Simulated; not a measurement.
# Electron bands of MgCl₂

A single layer of MgCl₂ with a hexagonal cell, 2.7 Å from its lowest to its highest nuclei; a = 3.675 Å in the plane. The bands below were calculated with the PBE functional (a plane-wave cutoff of 420 eV and 8 × 8 × 1 k-points). Zero is the top of the valence band.

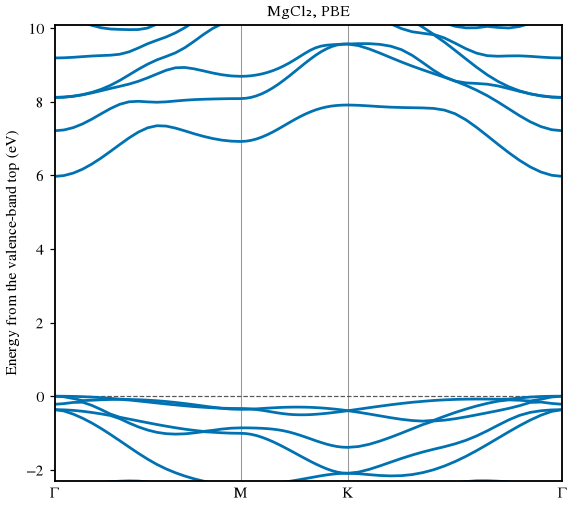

Both band edges lie at Γ on this path. The smallest gap on the path, 5.97 eV, is a vertical one to within 0.01 eV. Gaps from PBE tend to fall short of measured ones, often by a third or more.

| point | highest filled (eV) | lowest empty (eV) | difference (eV) |
| --- | --- | --- | --- |
| Γ | 0.00 | 5.97 | 5.97 |
| M | −0.33 | 6.92 | 7.25 |
| K | −0.40 | 7.91 | 8.31 |

The run (SCF and bands, PBE, MgCl2, 3 atoms, k-mesh 8×8×1, cutoff 420 eV) took 0.94 s on 4 threads of AMD EPYC 9R45 (Zen 5), shared host.
